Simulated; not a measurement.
Al: single-point calculation

The run: single-point calculation of Al (17 atoms in the cell). Method and program: DFT, PBEsol, plane waves, PAW, no spin polarisation.

The structure derives from an entry of the Crystallography Open Database.

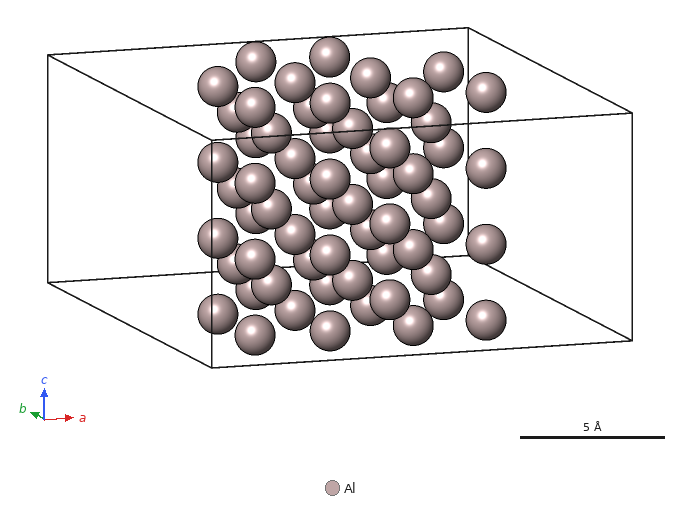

Figure 1. The structure as given in the input (spheres-only view of the 3 repeat of the cell, with the vacuum cut short, seen slightly off an axis). An atom can appear more than once, as a periodic image.

Results in brief:

| quantity | value |
| --- | --- |
| outcome | converged |
| electrons treated | 51 |
| free energy | −8910.1051 eV |
| Fermi energy | −0.385 eV |
| gap on the k-point mesh | none (metallic) |
| largest force (length of the vector) | 0.008 eV/Å |
| hardware | 4 threads of Intel Xeon @ 2.50GHz (Skylake/Cascade Lake), 189 GiB of memory available, shared host |
| wall time | 63 s (CPU time 2.2 min) |
| peak memory | 2.3 GiB |

Notes:

Settings chosen away from the usual ones: basis.ecutrho_ratio set to 12.

Input file:
```yaml
crystal:
  lattice:
    - [17.5, 0.0, 0.0]
    - [0.0, 19.3, 0.0]
    - [0.0, 0.0, 2.6867674697]
  atoms:
    - { symbol: Al, position: [0.2620567268, 0.5594250474, 0.0] }
    - { symbol: Al, position: [0.2564899865, 0.3433189288, 0.0] }
    - { symbol: Al, position: [0.5778011872, 0.7653530453, 0.0] }
    - { symbol: Al, position: [0.5796630382, 0.5482461503, 0.0] }
    - { symbol: Al, position: [0.5875868699, 0.3372893495, 0.0] }
    - { symbol: Al, position: [0.5, 0.6529250275, 0.5] }
    - { symbol: Al, position: [0.5, 0.4407912806, 0.5] }
    - { symbol: Al, position: [0.5, 0.2385809945, 0.5] }
    - { symbol: Al, position: [0.3423197903, 0.6605863788, 0.5] }
    - { symbol: Al, position: [0.331576964, 0.4476555242, 0.5] }
    - { symbol: Al, position: [0.6576802097, 0.6605863788, 0.5] }
    - { symbol: Al, position: [0.668423036, 0.4476555242, 0.5] }
    - { symbol: Al, position: [0.4221988128, 0.7653530453, 0.0] }
    - { symbol: Al, position: [0.4203369618, 0.5482461503, 0.0] }
    - { symbol: Al, position: [0.4124131301, 0.3372893495, 0.0] }
    - { symbol: Al, position: [0.7379432732, 0.5594250474, 0.0] }
    - { symbol: Al, position: [0.7435100135, 0.3433189288, 0.0] }
basis:
  ecutwfc: 420
  ecutrho_ratio: 12
kpoints:
  mp_grid: { grid: [1, 1, 19] }
hamiltonian:
  xc: pbesol
scf:
  occupations: { method: gaussian, width: 0.05 }
output:
  forces: true
  eigenvalues: true
  stress: true
```

Launched with:
```bash
dft run input.yaml --threads 4 --pin off --max-ram 11264MiB --backend cpu --events-out ev --progress --plain --runs-dir out
```

The program's output:
```
Engine: dft, x86_64-unknown-linux-gnu
Pseudopotentials: kind: paw
Pseudopotential: Al, paw, valence charge 3, recommended cutoff 420 eV (normal), Al.paw
Functional definition: PBEsol
  exchange = pbesol_x
  correlation = pbesol_c
Crystal: 17 atoms, lattice volume = 907.456 Å³
Basis set: ecut = 420 eV, 17839 PW (Γ), exchange–correlation on 432×450×64 points (8 copies of the dense FFT grid, shifted against one another)
Bands: 43, of which v1, the nominal top of the filled ones, is band 26 counted from 1 (25 counted from 0)
Symmetry: 4 space group operations
Space group: Pmm2 (ITA 25), of the structure as read, at distance tolerance 9.7e-5 Å
k-points: 10 of 19
Non-local potential: Al, projectors of the file, l = 0: 2, l = 1: 2, l = 2: 1
PAW form: soft (Blöchl's): semilocal exchange-correlation on the pseudo side does not see the compensation charge
PAW frozen core: Al, regenerated for the run's functional, and the local potential with it (the file was generated under x = pbe(κ = 0.804, μ = 0.2195149727645171), c = pbe(β = 0.06672455060314922))
PAW one-centre angular grid: Al, 110 points (default); XC on 64 Gauss nodes
Initial density: superposition of atomic densities (neutral atoms: chi_scale 0, normalization atom), corrected by the library's trained network
Initial wavefunctions: pseudopotential atomic-orbital guess
Functional: x = pbesol(κ = 0.804, μ = 0.12345679012345678), c = pbesol(β = 0.046)
SCF iter   1: F=—  HF=-8910.135525 eV  |F-HF|=—  |Δ(HF+E_count)|=         —  Δρ=1.94e-3  dr2=4.64e-1  ethr=1.77e-3  ⟨swp⟩=9.3  Hψ=2742  notcnv=0  defer=25
preconditioner: auto → LDOS  [metal: Δε(μ)=0.024 eV  Ē_g=6.114 eV  σ=0.050 eV  W_gap=0.26  n_scr=74 (ndim 8)  ℏωp=8.8 eV  f_vac=0.519  D(μ)=6.79/eV (n_scr^D=36)  β→1.0]
SCF iter   2: F=—  HF=-8910.117277 eV  |F-HF|=—  |Δ(HF+E_count)|=   1.82e-2  Δρ=1.25e-3  dr2=1.18e-1  ethr=9.10e-4  ⟨swp⟩=2.7  Hψ=589  notcnv=0  defer=80
SCF iter   3: F=—  HF=-8910.105168 eV  |F-HF|=—  |Δ(HF+E_count)|=   1.21e-2  Δρ=2.55e-4  dr2=6.08e-3  ethr=2.32e-4  ⟨swp⟩=2.0  Hψ=485  notcnv=0  defer=96
SCF iter   4: F=—  HF=-8910.105101 eV  |F-HF|=—  |Δ(HF+E_count)|=   6.69e-5  Δρ=9.52e-5  dr2=4.59e-4  ethr=1.19e-5  ⟨swp⟩=2.4  Hψ=549  notcnv=0  defer=96
SCF iter   5: F=—  HF=-8910.105039 eV  |F-HF|=—  |Δ(HF+E_count)|=   6.18e-5  Δρ=3.32e-5  dr2=6.70e-5  ethr=9.00e-7  ⟨swp⟩=2.3  Hψ=546  notcnv=0  defer=96
SCF iter   6: F=—  HF=-8910.105067 eV  |F-HF|=—  |Δ(HF+E_count)|=   2.79e-5  Δρ=1.04e-5  dr2=2.54e-6  ethr=1.31e-7  ⟨swp⟩=2.1  Hψ=576  notcnv=0  defer=96
SCF iter   7: F=—  HF=-8910.105067 eV  |F-HF|=—  |Δ(HF+E_count)|=   4.78e-8  Δρ=3.26e-6  dr2=3.68e-7  ethr=4.97e-9  ⟨swp⟩=2.4  Hψ=602  notcnv=0  defer=96
SCF iter   8: F=-8910.105067 eV  HF=-8910.105067 eV  |F-HF|=1.25e-8  |Δ(HF+E_count)|=   3.35e-9  Δρ=1.12e-6  dr2=3.16e-8  ethr=1.96e-10  ⟨swp⟩=28.0  Hψ=3304  notcnv=0
SCF 1 converged in 8 iterations: F = -8910.105067 eV  dr2 = 3.16e-8
  greatest PAW one-centre occupation: 0.488 electrons in one spin orbital (limit 2), on the Al atom at site 7 (counted from 0), in its partial waves of l = 0
```

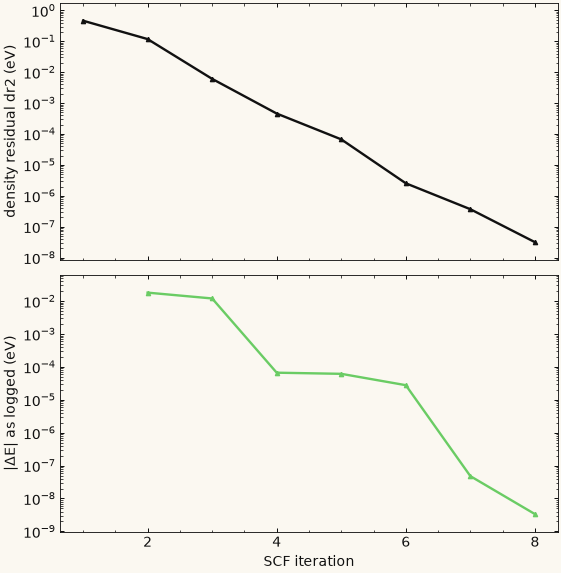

Figure 2. Convergence of the self-consistent field: density residual dr2 and size of the energy change against the SCF iteration. The residual falls at every step.

```
SCF converged after 8 iterations
Free energy (F): -8910.105067 eV
Harris-Foulkes:  -8910.105067 eV  (|F-HF|=1.25e-8)
Internal energy: -8910.095512 eV  (E = F + TS)
E sigma→0 (E₀):  -8910.100290 eV
Entropy (-TS):   -0.009555 eV (-0.562 meV/atom)
Fermi energy:    -0.385067 eV
--- Per-component energies (eV) ---
  E_band       = -226.688255
  E_kinetic    = 372.181747
  E_local      = -7202.035339  (includes V_loc(G=0)·N_el)
  E_nonlocal   = 182.158421
  E_hartree    = 3481.013406
  E_xc         = -657.097954
  E_vxc        = -478.671039  (∫ρ·V_xc dr)
  E_paw        = -7730.931777  (= ΣΔE_a)
  E_vpaw       = -62.347528  (= ΣTr[D̂ρ^β])
  E_aug_tail   = -0.000000  (compensation charges beyond the density's cutoff)
  E_ewald      = 2644.290621
  E_core_change = 0.325363  (= ΣΔE_core)
  E_smearing   = -0.009555  (= −TS)
  E_closure    = 0.000000  (closes the sum)
  Σ components = -8910.105067   (vs F -8910.105067, Δ=0.00e0)
--- Forces (eV/Å), atoms counted from 1 ---
  atom   1  Al     0.00229400     0.00047131     0.00000000
  atom   2  Al     0.00134697    -0.00284175     0.00000000
  atom   3  Al     0.00367181     0.00148904     0.00000000
  atom   4  Al     0.00231408     0.00023306     0.00000000
  atom   5  Al     0.00023150    -0.00391887     0.00000000
  atom   6  Al     0.00000000     0.00813066     0.00000000
  atom   7  Al     0.00000000    -0.00337596     0.00000000
  atom   8  Al     0.00000000     0.00170765     0.00000000
  atom   9  Al    -0.00302933    -0.00121599     0.00000000
  atom  10  Al    -0.00567228     0.00254660     0.00000000
  atom  11  Al     0.00302933    -0.00121599     0.00000000
  atom  12  Al     0.00567228     0.00254660     0.00000000
  atom  13  Al    -0.00367181     0.00148904     0.00000000
  atom  14  Al    -0.00231408     0.00023306     0.00000000
  atom  15  Al    -0.00023150    -0.00391887     0.00000000
  atom  16  Al    -0.00229400     0.00047131     0.00000000
  atom  17  Al    -0.00134697    -0.00284175     0.00000000
  max |Σ_I F_I| component: 1.08e-5 eV/Å
--- Stress (GPa, compression-positive) ---
        0.014544       0.000000       0.000000
        0.000000       0.007476       0.000000
        0.000000       0.000000      -0.018349
  P = ⅓ Tr σ = 0.0012 GPa (0.012 kbar)
--- Band table (eV; the first three rows and the last of 10) ---
  k-point 0: bands = ["-11.1964", "-10.2927", "-10.2091", "-9.1604", "-9.1115", "-8.6346", "-7.9743", "-7.6761", "-7.2456", "-6.6104", "-6.2490", "-5.8443", "-5.4822", "-5.3034", "-4.6231", "-3.9696", "-3.8835", "-3.3551", "-3.3487", "-3.1986", "-2.3818", "-2.3327", "-1.9532", "-1.5757", "-1.0925", "-0.9178", "-0.8514", "0.1096", "0.1285", "0.4506", "0.7909", "1.0391", "1.4409", "1.5889", "1.8476", "2.2117", "2.6726", "2.7699", "2.8456", "2.9871", "3.3286", "3.5466", "3.5896"]
  k-point 1: bands = ["-11.1399", "-10.2365", "-10.1530", "-9.1045", "-9.0557", "-8.5788", "-7.9188", "-7.6208", "-7.1903", "-6.5552", "-6.1940", "-5.7894", "-5.4270", "-5.2485", "-4.5687", "-3.9157", "-3.8299", "-3.3016", "-3.2954", "-3.1454", "-2.3293", "-2.2805", "-1.9002", "-1.5229", "-1.0401", "-0.8662", "-0.7992", "0.1587", "0.1805", "0.5017", "0.8405", "1.0899", "1.4902", "1.6400", "1.8984", "2.2642", "2.7237", "2.8125", "2.8929", "3.0388", "3.3776", "3.5930", "3.6397"]
  k-point 2: bands = ["-10.9705", "-10.0679", "-9.9846", "-8.9371", "-8.8883", "-8.4119", "-7.7527", "-7.4549", "-7.0245", "-6.3900", "-6.0293", "-5.6249", "-5.2617", "-5.0843", "-4.4058", "-3.7542", "-3.6694", "-3.1416", "-3.1356", "-2.9859", "-2.1721", "-2.1247", "-1.7414", "-1.3649", "-0.8831", "-0.7122", "-0.6431", "0.3016", "0.3357", "0.6526", "0.9863", "1.2393", "1.6337", "1.7907", "2.0483", "2.4210", "2.8690", "2.9243", "3.0239", "3.1865", "3.5183", "3.6735", "3.7824"]
  k-point 9: bands = ["-6.7051", "-5.8303", "-5.7573", "-5.6785", "-4.8376", "-4.7848", "-4.7064", "-4.6499", "-4.2705", "-3.7962", "-3.7101", "-3.5107", "-3.3120", "-3.2513", "-2.8314", "-2.5734", "-2.4575", "-2.2395", "-2.0936", "-1.7306", "-1.5457", "-1.2676", "-0.9280", "-0.8528", "-0.5305", "-0.3730", "-0.1183", "0.1751", "0.2700", "0.3784", "0.5512", "0.8789", "0.9857", "1.0623", "1.1286", "1.5118", "1.5315", "1.8160", "1.9394", "2.0686", "2.1202", "2.1909", "2.3494"]
```

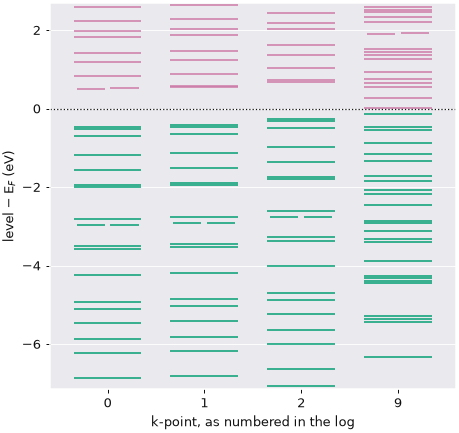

Figure 3. Kohn–Sham levels near the Fermi level (dotted) at the few k-points that the log prints; levels within 0.02 eV of each other stand side by side. The system is metallic on the full mesh.
